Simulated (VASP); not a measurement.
# Atomic motion in the optical modes of TiSb₂

TiSb₂, tetragonal, space group I4/mcm (No. 140), with a = 6.584 Å and c = 5.674 Å. Drawn are two of the zone-centre modes. The arrows give direction and relative size of each atom's displacement. Modes computed with LDA in VASP, at the computed lattice constants.

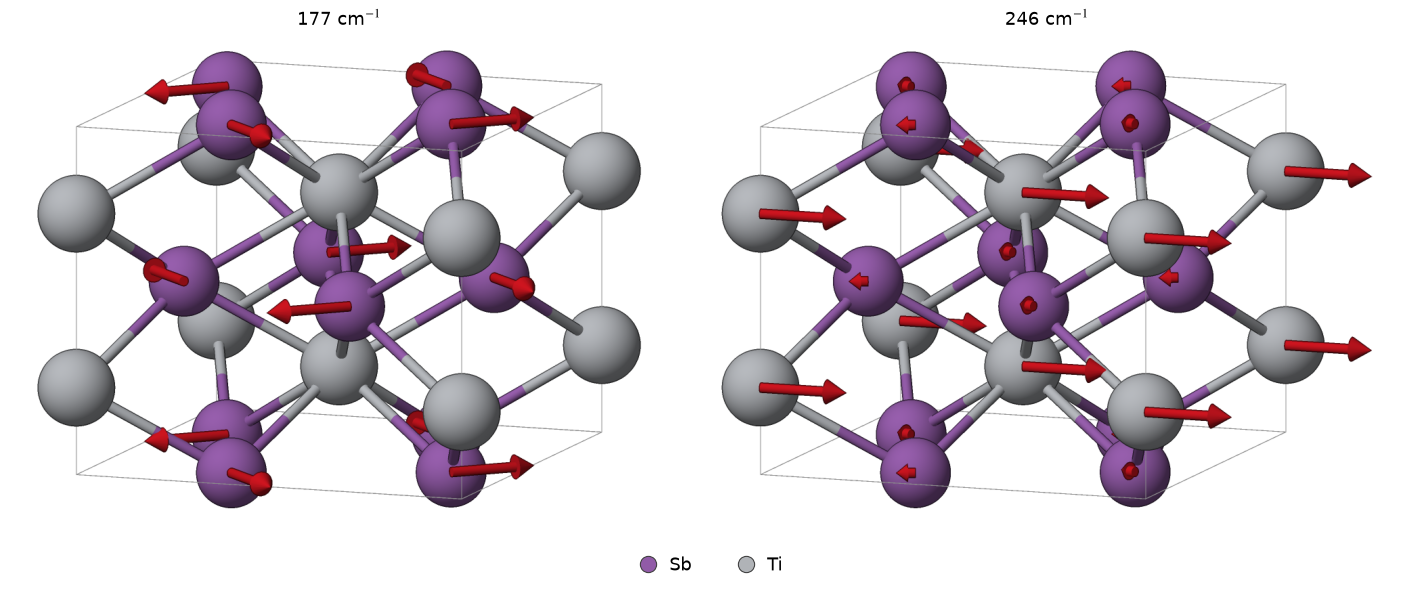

- The mode at 177 cm⁻¹: the Ti atoms stay at rest and the Sb atoms move.
- The mode at 246 cm⁻¹ is twofold, so the motion can also point elsewhere; in it Ti has 81 % of the kinetic energy.

Measured cost: 23 min on 4 MPI ranks of AMD EPYC 7R43 (Zen 3), shared host (VASP, DFPT phonons, LDA, TiSb2, 6 atoms, k-mesh 8×8×8, cutoff 450 eV).
